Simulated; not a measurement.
## ZrO2: complex band structure

Aim: the decay constants that govern tunnelling through ZrO2.

Calculated with an electronic-structure code; PBE DFT, plane waves, PAW files, in the first sound run; inputs show where later runs differ.

## Step 1: Set-up

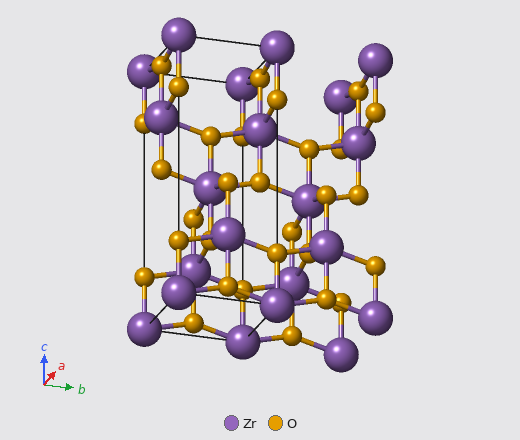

The cell as given, from a free direction (zirconium purple, oxygen orange). 1×2×1 cells are drawn. This picture shows the conventional cell, with its axes. Some periodic images of atoms are drawn too.

Structure file:

```cif
data_structure
_symmetry_space_group_name_H-M 'P 1'
_symmetry_Int_Tables_number 1
_cell_length_a 6.0531
_cell_length_b 6.0531
_cell_length_c 6.0531
_cell_angle_alpha 141.260
_cell_angle_beta 141.260
_cell_angle_gamma 55.945
_cell_volume 86.19
loop_
_atom_site_label
_atom_site_type_symbol
_atom_site_fract_x
_atom_site_fract_y
_atom_site_fract_z
_atom_site_occupancy
Zr1 Zr 0.00000 0.00000 0.00000 1
Zr2 Zr 0.75000 0.25000 0.50000 1
O3 O 0.79839 0.79839 0.00000 1
O4 O 0.20161 0.20161 0.00000 1
O5 O 0.95161 0.45161 0.50000 1
O6 O 0.54839 0.04839 0.50000 1
```

## Step 2: Band edges

The energy window and the wavevectors of the next steps follow from the band edges, so these are searched first, off the mesh as well.

The input, input.yaml:

```yaml
crystal:
  lattice:
    - [-2.0076021864, 2.0076021864, 5.3458867283]
    - [2.0076021864, -2.0076021864, 5.3458867283]
    - [2.0076021864, 2.0076021864, -5.3458867283]
  atoms:
    - { symbol: Zr, position: [0.0, 0.0, 0.0] }
    - { symbol: Zr, position: [0.75, 0.25, 0.5] }
    - { symbol: O, position: [0.79839247, 0.79839247, 0.0] }
    - { symbol: O, position: [0.20160753, 0.20160753, 0.0] }
    - { symbol: O, position: [0.95160753, 0.45160753, 0.5] }
    - { symbol: O, position: [0.54839247, 0.04839247, 0.5] }
kpoints:
  mp_grid: { grid: [8, 8, 8] }
  band_path: { path: [VBM, CBM], npoints: 30 }
scf:
  occupations: { method: fixed }
hamiltonian:
  xc: pbe
output:
  eigenvalues: true
```

Launch:

```bash
> dft run input.yaml --threads 2 --pin off --max-ram 4096MiB --backend cpu --events-out ev --progress --plain --runs-dir out
```

Numbers of over 12 decimals in the logs are rounded to 6 here.

What it wrote:

```text
basis.fft_grid_basis auto: the FFT boxes are laid along the combinations [[1, 0, 1], [0, 1, 1], [0, 0, 1]] of the cell's own vectors, 4.015, 4.015 and 6.053 Å long. The dense box has 27×27×45 points. Along the cell's own vectors, as sized, it would have 45×45×45, 2.78 times as many. Of the 16 symmetry operations that the crystal satisfies within crystal.symmetry.tolerance (time reversal apart; of a slab, those that k [...]
Engine: dft, aarch64-unknown-linux-gnu
Pseudopotentials: kind: paw
Pseudopotential: Zr, paw, valence charge 12, recommended cutoff 420 eV (normal), Zr.paw
Pseudopotential: O, paw, valence charge 6, recommended cutoff 420 eV (normal), O.paw
Functional definition: PBE
  parameter kappa = 0.804
  parameter beta = 0.066725
  exchange = pbe_x(kappa = kappa, mu = beta*pi^2/3)
  correlation = pbe_c(beta = beta)
Crystal: 6 atoms, lattice volume = 86.186 Å³
Basis set: ecut = 420 eV, 1661 PW (Γ), FFT grids on a1+a3, a2+a3, a3
Bands: 30, of which v1, the nominal top of the filled ones, is band 24 counted from 1 (23 counted from 0)
Symmetry: 16 space group operations
Space group: I41/amd (ITA 141), of the structure as read, at distance tolerance 4.4e-5 Å
k-points: 59 of 512
Non-local potential: Zr, projectors of the file, l = 0: 3, l = 1: 2, l = 2: 2, l = 3: 2
Non-local potential: O, projectors of the file, l = 0: 2, l = 1: 2, l = 2: 1
PAW form: soft (Blöchl's): semilocal exchange-correlation on the pseudo side does not see the compensation charge
PAW one-centre angular grid: Zr, 590 points (default); XC on 64 Gauss nodes
PAW one-centre angular grid: O, 110 points (default); XC on 64 Gauss nodes
Initial density: superposition of atomic densities (neutral atoms: chi_scale 0, normalization atom), corrected by the library's trained network
Initial wavefunctions: pseudopotential atomic-orbital guess
Functional: x = pbe(κ = 0.804, μ = 0.219515), c = pbe(β = 0.066725)
SCF iter   1: F=—  HF=-10648.009833 eV  |F-HF|=—  |Δ(HF+E_count)|=         —  Δρ=2.51e-3  dr2=1.96e-3  ethr=1.77e-3  ⟨swp⟩=3.9  Hψ=6607  notcnv=0  defer=153
preconditioner: auto → Resta (q_TF=auto, 2.475 Å⁻¹)  ε∞=3.6  [insulator: Δε(μ)=3.957 eV  Ē_g=16.520 eV  n_scr=24 (ndim 8)  ℏωp=26.5 eV  f_vac=0.123  ε∞_Penn≈3.6]
SCF iter   2: F=—  HF=-10648.011294 eV  |F-HF|=—  |Δ(HF+E_count)|=   1.46e-3  Δρ=1.36e-3  dr2=5.28e-4  ethr=4.08e-6  ⟨swp⟩=2.0  Hψ=3776  notcnv=0  defer=236
SCF iter   3: F=—  HF=-10648.012172 eV  |F-HF|=—  |Δ(HF+E_count)|=   8.78e-4  Δρ=5.49e-4  dr2=1.41e-4  ethr=1.10e-6  ⟨swp⟩=2.0  Hψ=2720  notcnv=0  defer=236
SCF iter   4: F=—  HF=-10648.012382 eV  |F-HF|=—  |Δ(HF+E_count)|=   2.11e-4  Δρ=9.13e-5  dr2=7.16e-6  ethr=2.94e-7  ⟨swp⟩=2.7  Hψ=2998  notcnv=0  defer=210
SCF iter   5: F=—  HF=-10648.012400 eV  |F-HF|=—  |Δ(HF+E_count)|=   1.79e-5  Δρ=2.36e-5  dr2=4.17e-7  ethr=1.49e-8  ⟨swp⟩=2.1  Hψ=2521  notcnv=0  defer=105
SCF iter   6: F=-10648.012401 eV  HF=-10648.012401 eV  |F-HF|=4.00e-8  |Δ(HF+E_count)|=   5.57e-7  Δρ=6.15e-6  dr2=3.06e-8  ethr=2.08e-10  ⟨swp⟩=8.6  Hψ=5794  notcnv=0
SCF 1 converged in 6 iterations: F = -10648.012401 eV  dr2 = 3.06e-8
  greatest PAW one-centre occupation: 0.995 electrons in one spin orbital (limit 2), on the Zr atom at site 1 (counted from 0), in its partial waves of l = 0
NSCF: frozen V_eff on 30 k-points
NSCF: frozen V_eff on 30 k-points
[...]
SCF converged after 6 iterations
Free energy (F): -10648.012401 eV
Harris-Foulkes:  -10648.012401 eV  (|F-HF|=4.00e-8)
Internal energy: -10648.012401 eV  (E = F + TS)
E sigma→0 (E₀):  -10648.012401 eV
Fermi energy:    6.877724 eV
--- Per-component energies (eV) ---
  E_band       = -328.311586
  E_kinetic    = 1373.042844
  E_local      = -3300.859040  (includes V_loc(G=0)·N_el)
  E_nonlocal   = 342.716206
  E_hartree    = 1160.048432
  E_xc         = -622.317957
  E_vxc        = -763.226311  (∫ρ·V_xc dr)
  E_paw        = -6537.860317  (= ΣΔE_a)
  E_vpaw       = -300.097933  (= ΣTr[D̂ρ^β])
  E_aug_tail   = 0.009934  (compensation charges beyond the density's cutoff)
  E_ewald      = -3062.792502
  E_smearing   = -0.000000  (= −TS)
  E_closure    = -0.000000  (closes the sum)
  Σ components = -10648.012401   (vs F -10648.012401, Δ=0.00e0)
--- Band table (eV; the first three rows and the last of 59) ---
  k-point 0: bands = [... 20 lower, 6.5839, 6.5839, 6.5998, 6.5998, 10.8184, 11.8834, 12.6315, 13.2543, ... 2 higher]
  k-point 1: bands = [... 20 lower, 6.2193, 6.2873, 6.3379, 6.7159, 11.3722, 11.9833, 12.8210, 12.9156, ... 2 higher]
  k-point 2: bands = [... 20 lower, 5.8003, 6.1433, 6.5710, 6.8135, 11.9108, 12.1680, 12.4943, 12.6072, ... 2 higher]
  k-point 58: bands = [... 20 lower, 6.2704, 6.2704, 6.8777, 6.8777, 11.3083, 11.3083, 13.2196, 13.2196, ... 2 higher]
```

Wall time 8.5 s (2 threads of Arm Neoverse V2, shared host); peak memory 0.39 GiB.

Reading the cycles: dr2 is the Hartree energy of the density residual (eV), the measure of convergence; HF is the Harris–Foulkes estimate of the energy, which meets the free energy F at convergence.

Numbers from this step:

- free energy: -10648.0124 eV
- Fermi energy: 6.878 eV
- gap on the k-mesh: 3.941 eV
- gap on path: 3.938 eV, by band count; negative where bands overlap
- direct gap on path: 4.219 eV
- edge places on path: 0, 0.9221 1/A along the path

The electronic bands at the labelled points (eV, zero at the Fermi level (highest filled level under fixed occupations); v1 is the highest filled band, c1 the lowest empty one):

```tsv
point	v4	v3	v2	v1	c1	c2	c3	c4
VBM	-1.68	-0.85	-0.21	0.00	5.13	5.39	5.52	5.62
CBM	-0.29	-0.29	-0.28	-0.28	3.94	5.01	5.75	6.38
```

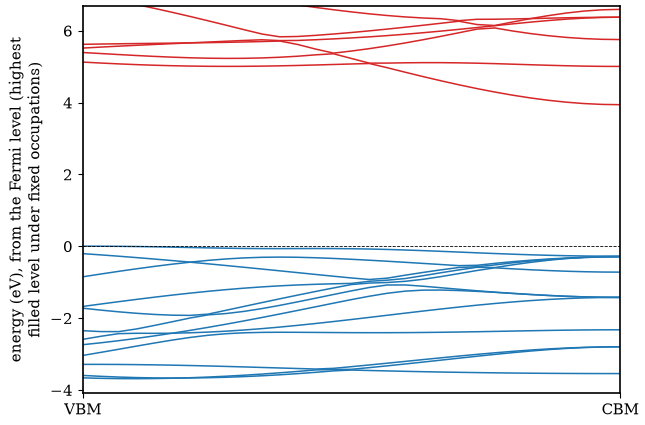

Electronic bands along the path; lines of filled and empty bands in two colours.

The searched edges give 3.94 eV, against 3.94 eV on the mesh.

## Step 3: Decaying states in the gap

This step: PBE DFT, plane waves, PAW files; complex bands by layer matching along the plane's normal.

The same crystal is laid in a cell whose first two vectors span the (110) plane (indices of the standard conventional cell, whose axes can be ordered otherwise than in the bulk input). At fixed energy and wavevector in the plane the solver finds all kz, real and complex. A few wavevectors are listed, (0, 0) and (-0.1667, 0.4167) in units of the plane's reciprocal vectors; the slowest state needn't be among them.

The input, input.yaml:

```yaml
crystal:
  lattice:
    - [5.6783564797, 0.0, 0.0]
    - [2.8391782399, 5.3458867283, 0.0]
    - [2.8391782399, 0.0, 2.8391782399]
  atoms:
    - { symbol: Zr, position: [0.0, 0.0, 0.0] }
    - { symbol: Zr, position: [0.75, 0.5, 0.5] }
    - { symbol: O, position: [0.79839247, 0.40321506, 0.0] }
    - { symbol: O, position: [0.20160753, 0.59678494, 0.0] }
    - { symbol: O, position: [0.95160753, 0.09678494, 0.5] }
    - { symbol: O, position: [0.54839247, 0.90321506, 0.5] }
kpoints:
  mp_grid: { grid: [8, 8, 8] }
scf:
  occupations: { method: fixed }
hamiltonian:
  xc: pbe
output:
  eigenvalues: true
  transmission:
    leads: [[0, 0]]
    kpoints: [[0.0, 0.0], [-0.1667, 0.4167]]
    e_range: [-1.0, 4.94]
    de: 0.15
```

What it wrote:

```text
[...]
Crystal: 6 atoms, lattice volume = 86.186 Å³
Basis set: ecut = 420 eV, 1661 PW (Γ)
Bands: 30, of which v1, the nominal top of the filled ones, is band 24 counted from 1 (23 counted from 0)
Symmetry: 16 space group operations
[...]
k-points: 59 of 512
[...]
SCF iter   1: F=—  HF=-10648.010019 eV  |F-HF|=—  |Δ(HF+E_count)|=         —  Δρ=2.51e-3  dr2=1.96e-3  ethr=1.77e-3  ⟨swp⟩=4.1  Hψ=6610  notcnv=0  defer=154
[...]
SCF iter   6: F=-10648.012558 eV  HF=-10648.012558 eV  |F-HF|=4.13e-8  |Δ(HF+E_count)|=   5.66e-7  Δρ=6.37e-6  dr2=3.16e-8  ethr=2.08e-10  ⟨swp⟩=8.6  Hψ=5810  notcnv=0
SCF 1 converged in 6 iterations: F = -10648.012558 eV  dr2 = 3.16e-8
[...]
transmission: 8 of 16 steps passed
transmission: 16 of 16 steps passed
SCF converged after 6 iterations
Free energy (F): -10648.012558 eV
[...]
Internal energy: -10648.012558 eV  (E = F + TS)
E sigma→0 (E₀):  -10648.012558 eV
Fermi energy:    6.877732 eV
[...]
--- Band table (eV; the first three rows and the last of 59) ---
  k-point 0: bands = [... 20 lower, 6.5839, 6.5839, 6.5998, 6.5998, 10.8184, 11.8834, 12.6314, 13.2543, ... 2 higher]
  k-point 1: bands = [... 20 lower, 6.2193, 6.2873, 6.3379, 6.7160, 11.3722, 11.9833, 12.8210, 12.9156, ... 2 higher]
  k-point 2: bands = [... 20 lower, 5.8003, 6.1433, 6.5710, 6.8135, 11.9108, 12.1681, 12.4943, 12.6072, ... 2 higher]
  k-point 58: bands = [... 20 lower, 6.0360, 6.0584, 6.3191, 6.6102, 12.3177, 12.3186, 12.6688, 12.7626, ... 2 higher]
--- Transmission ---
  basis      : 265 plane waves across, 8 finite elements along
  points     : 2, as listed
  energies   : 40 from -1.000000 to 4.850000 eV about the Fermi level, 0.150000 eV apart; the leads are filled to 1.970339 eV, and channels, transmission and decay are at 2.000000 eV
  crystal 0  : O4Zr2, at the sites [0, 0], period 2.8392 Å: whole cells are its period
    offset         : up to 0.0000 Å between an atom of the period and one for which it stands
    channels       : 0.000000e0 a spin
    conductance    : none, the energies end too early or step too widely for 300 K: set another output.transmission.e_range or a lower de, or, where they end at an eighth of basis.ecutwfc, a higher one
    slowest decay  : 0.3507 /Å at (0.0000, 0.0000)
```

Wall time 56 s (2 threads); peak memory 0.76 GiB; 92 s of CPU time.

Numbers from this step:

```
free energy                                               : -10648.0126 eV
level to which the leads are filled                       : 1.970 eV from the Fermi level
decay constant at the filling level, zone centre          : 0.3507 Å⁻¹
decay constant at the filling level, slowest listed point : 0.3507 Å⁻¹
```

K parallel (0, 0); values up to 1.5 1/Å, a degenerate pair printed once or twice; energies at which all values exceed this have no row. Im kz of the slowest decaying states against energy, zero at the highest filled level on the SCF mesh:

```tsv
energy (eV)	decay 1 (Å⁻¹)	decay 2 (Å⁻¹)	decay 3 (Å⁻¹)	decay 4 (Å⁻¹)
-1.00	0.0285	0.137	0.256	0.302
0.05	0.180	0.196	0.199	0.258
0.95	0.323	0.421	0.473	0.476
2.00	0.351	0.485	0.507	0.606
3.05	0.288	0.477	0.477	0.608
3.95	0.408	0.420	0.524	0.561
```

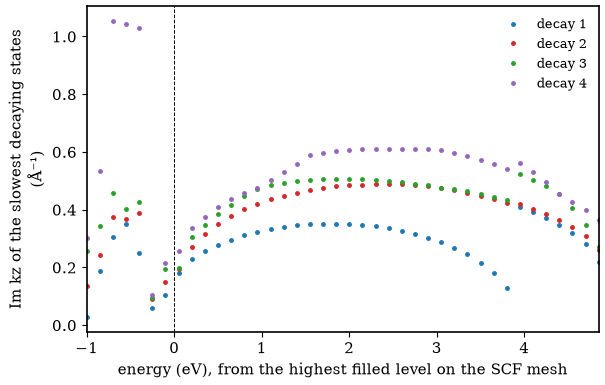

Im kz of the slowest decaying states, plotted against energy.

K parallel (-0.1667, 0.4167); values up to 1.5 1/Å, a degenerate pair printed once or twice; energies at which all values exceed this have no row. Im kz of the slowest decaying states against energy, zero at the highest filled level on the SCF mesh:

```tsv
energy (eV)	decay 1 (Å⁻¹)	decay 2 (Å⁻¹)	decay 3 (Å⁻¹)	decay 4 (Å⁻¹)
-1.000	0.0949	0.150	0.315	0.367
-0.550	0.0400	0.157	0.236	0.344
0.050	0.190	0.252	0.281	0.349
0.500	0.361	0.419	0.424	0.467
0.950	0.406	0.470	0.502	0.527
1.550	0.437	0.504	0.532	0.663
2.000	0.444	0.513	0.542	0.768
2.450	0.440	0.512	0.543	0.788
3.050	0.414	0.496	0.530	0.784
3.500	0.375	0.473	0.510	0.764
3.950	0.308	0.437	0.476	0.696
4.550	0.0562	0.358	0.399	0.546
```

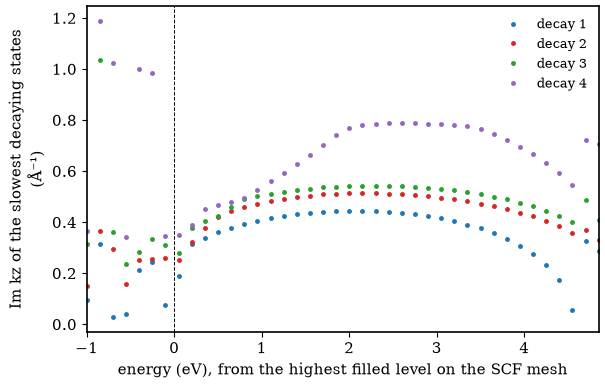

Im kz of the slowest decaying states against energy.

At the listed wavevectors the last open channel is at -0.10 eV and the next at +3.95 eV on the grid. At +2.00 eV, the grid energy nearest the filling level (the middle of the gap on the SCF mesh), the slowest state at the listed wavevectors decays with κ = 0.351 Å⁻¹, its amplitude falling by e over 2.9 Å. Through 1 nm of this crystal that state's transmission falls by exp(−2 × 0.351 Å⁻¹ × 10 Å) = 9.0e-4.

## Step 4: Decay over the two-dimensional zone

The listed points could miss the slowest state, so one energy near mid-gap is solved on a mesh of 12×10.

input.yaml: that of step 3 with these lines changed.

```diff
@@ -20,6 +20,2 @@
   eigenvalues: true
-  transmission:
-    leads: [[0, 0]]
-    kpoints: [[0.0, 0.0], [-0.1667, 0.4167]]
-    e_range: [-1.0, 4.94]
-    de: 0.15
+  transmission: { leads: [[0, 0]], kmesh: [12, 10], e_range: [1.97, 1.98], de: 0.05 }
```

What it wrote:

```text
[...]
Crystal: 6 atoms, lattice volume = 86.186 Å³
Basis set: ecut = 420 eV, 1661 PW (Γ)
Bands: 30, of which v1, the nominal top of the filled ones, is band 24 counted from 1 (23 counted from 0)
Symmetry: 16 space group operations
[...]
k-points: 59 of 512
[...]
SCF iter   1: F=—  HF=-10648.010019 eV  |F-HF|=—  |Δ(HF+E_count)|=         —  Δρ=2.51e-3  dr2=1.96e-3  ethr=1.77e-3  ⟨swp⟩=4.1  Hψ=6610  notcnv=0  defer=154
[...]
SCF iter   6: F=-10648.012558 eV  HF=-10648.012558 eV  |F-HF|=4.13e-8  |Δ(HF+E_count)|=   5.66e-7  Δρ=6.37e-6  dr2=3.16e-8  ethr=2.08e-10  ⟨swp⟩=8.6  Hψ=5810  notcnv=0
SCF 1 converged in 6 iterations: F = -10648.012558 eV  dr2 = 3.16e-8
[...]
transmission: 32 of 248 steps passed
transmission: 64 of 248 steps passed
[...]
transmission: 248 of 248 steps passed
SCF converged after 6 iterations
Free energy (F): -10648.012558 eV
[...]
Internal energy: -10648.012558 eV  (E = F + TS)
E sigma→0 (E₀):  -10648.012558 eV
Fermi energy:    6.877732 eV
[...]
--- Band table (eV; the first three rows and the last of 59) ---
  k-point 0: bands = [... 20 lower, 6.5839, 6.5839, 6.5998, 6.5998, 10.8184, 11.8834, 12.6314, 13.2543, ... 2 higher]
  k-point 1: bands = [... 20 lower, 6.2193, 6.2873, 6.3379, 6.7160, 11.3722, 11.9833, 12.8210, 12.9156, ... 2 higher]
  k-point 2: bands = [... 20 lower, 5.8003, 6.1433, 6.5710, 6.8135, 11.9108, 12.1681, 12.4943, 12.6072, ... 2 higher]
  k-point 58: bands = [... 20 lower, 6.0360, 6.0584, 6.3191, 6.6102, 12.3177, 12.3186, 12.6688, 12.7626, ... 2 higher]
--- Transmission ---
  basis      : 265 plane waves across, 4 finite elements along
  points     : 62, standing for a mesh of 12 x 10
  energies   : 1 from 1.970000 to 1.970000 eV about the Fermi level; the leads are filled to 1.970339 eV, and channels, transmission and decay are at 1.970000 eV
  crystal 0  : O4Zr2, at the sites [0, 0], period 2.8392 Å: whole cells are its period
[...]
channels       : 0.000000e0 a spin
    conductance    : none, crystal 0 has no channel at the energies, or these end too early or step too widely for 300 K: set another output.transmission.e_range or a lower de, or, where they end at an eighth of basis.ecutwfc, a higher one
    slowest decay  : 0.3511 /Å at (0.0000, 0.0000)
```

Run time: 1.7 min. Hardware: 2 threads; peak memory 0.72 GiB; 3.4 min of CPU time.

Numbers from this step:

| Quantity | Value |
| --- | --- |
| least decay constant on the mesh | 0.3511 Å⁻¹ |

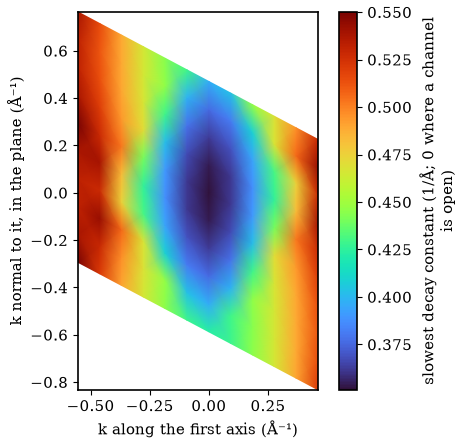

Slowest decay constant (1/Å; 0 where a channel is open) over k1 and k2. At 1.9700 eV from the Fermi level.

The least value on the mesh is 0.351 Å⁻¹ at +1.97 eV. At that energy the listed points give about 0.351 Å⁻¹ by interpolation, so the mesh holds no clearly slower state.

## Step 5: Band edges at another level

The geometry of step 2 again, with the functional changed.

Total energies of two functionals don't compare.

This step: LDA DFT, plane waves, PAW files.

The edges again with LDA, at the same atoms.

The input, input.yaml:

```yaml
crystal:
  lattice:
    - [-2.0076021864, 2.0076021864, 5.3458867283]
    - [2.0076021864, -2.0076021864, 5.3458867283]
    - [2.0076021864, 2.0076021864, -5.3458867283]
  atoms:
    - { symbol: Zr, position: [0.0, 0.0, 0.0] }
    - { symbol: Zr, position: [0.75, 0.25, 0.5] }
    - { symbol: O, position: [0.79839247, 0.79839247, 0.0] }
    - { symbol: O, position: [0.20160753, 0.20160753, 0.0] }
    - { symbol: O, position: [0.95160753, 0.45160753, 0.5] }
    - { symbol: O, position: [0.54839247, 0.04839247, 0.5] }
kpoints:
  mp_grid: { grid: [8, 8, 8] }
  band_path: { path: [VBM, CBM], npoints: 30 }
scf:
  occupations: { method: fixed }
hamiltonian:
  xc: lda
output:
  eigenvalues: true
```

What it wrote:

```text
[...]
Crystal: 6 atoms, lattice volume = 86.186 Å³
Basis set: ecut = 420 eV, 1661 PW (Γ), FFT grids on a1+a3, a2+a3, a3
Bands: 30, of which v1, the nominal top of the filled ones, is band 24 counted from 1 (23 counted from 0)
Symmetry: 16 space group operations
[...]
k-points: 59 of 512
[...]
SCF iter   1: F=—  HF=-10386.782843 eV  |F-HF|=—  |Δ(HF+E_count)|=         —  Δρ=1.63e-2  dr2=2.08e-1  ethr=1.77e-3  ⟨swp⟩=3.9  Hψ=6614  notcnv=0  defer=150
[...]
SCF iter   6: F=-10386.733606 eV  HF=-10386.733606 eV  |F-HF|=2.18e-8  |Δ(HF+E_count)|=   5.29e-7  Δρ=8.35e-6  dr2=6.56e-8  ethr=2.08e-10  ⟨swp⟩=7.2  Hψ=7390  notcnv=0
SCF 1 converged in 6 iterations: F = -10386.733606 eV  dr2 = 6.56e-8
[...]
NSCF: frozen V_eff on 30 k-points
[...]
SCF converged after 6 iterations
Free energy (F): -10386.733606 eV
[...]
Internal energy: -10386.733606 eV  (E = F + TS)
E sigma→0 (E₀):  -10386.733606 eV
Fermi energy:    6.496193 eV
[...]
--- Band table (eV; the first three rows and the last of 59) ---
  k-point 0: bands = [... 20 lower, 6.1960, 6.1960, 6.2132, 6.2132, 10.3235, 11.4243, 11.9657, 12.8005, ... 2 higher]
  k-point 1: bands = [... 20 lower, 5.8331, 5.8944, 5.9506, 6.3324, 10.8942, 11.5157, 12.3795, 12.4651, ... 2 higher]
  k-point 2: bands = [... 20 lower, 5.4095, 5.7482, 6.1834, 6.4306, 11.4317, 11.7256, 12.0359, 12.1493, ... 2 higher]
  k-point 58: bands = [... 20 lower, 5.8790, 5.8790, 6.4962, 6.4962, 10.8280, 10.8280, 12.7485, 12.7485, ... 2 higher]
```

The job ended after 8.4 s (2 threads; peak memory 0.39 GiB; 16 s of CPU time).

This step gave:

```yaml
free_energy: -10386.7336 eV
fermi_energy: 6.496 eV
gap_on_the_k_mesh: 3.827 eV
gap_on_path: 3.824 eV, by band count; negative where bands overlap
direct_gap_on_path: 4.110 eV
```

The electronic bands at the labelled points (eV, zero at the Fermi level (highest filled level under fixed occupations); v1 is the highest filled band, c1 the lowest empty one):

```tsv
point	v4	v3	v2	v1	c1	c2	c3	c4
VBM	-1.69	-0.88	-0.21	0.00	5.04	5.32	5.43	5.54
CBM	-0.30	-0.30	-0.28	-0.28	3.83	4.93	5.47	6.30
```

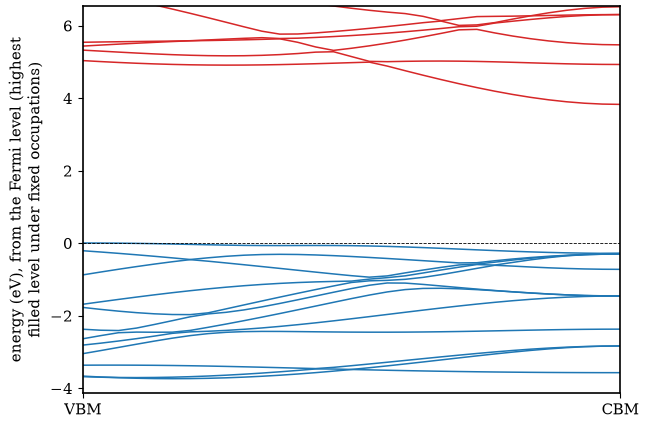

Electronic bands along the path; lines of filled and empty bands in two colours.

The searched edges give 3.82 eV, against 3.83 eV on the mesh.

(Part 1 of 2 ends here.)

[Logs are printed without paths, hosts, clocks, repeated set-up lines and the standing remarks that a program may print on its own settings, such as how far it seeks lower states.]

[Hosts, paths, dates, database ids (printed as entryN), source tags and the programs' standing remarks are cut or masked in the printed files.]
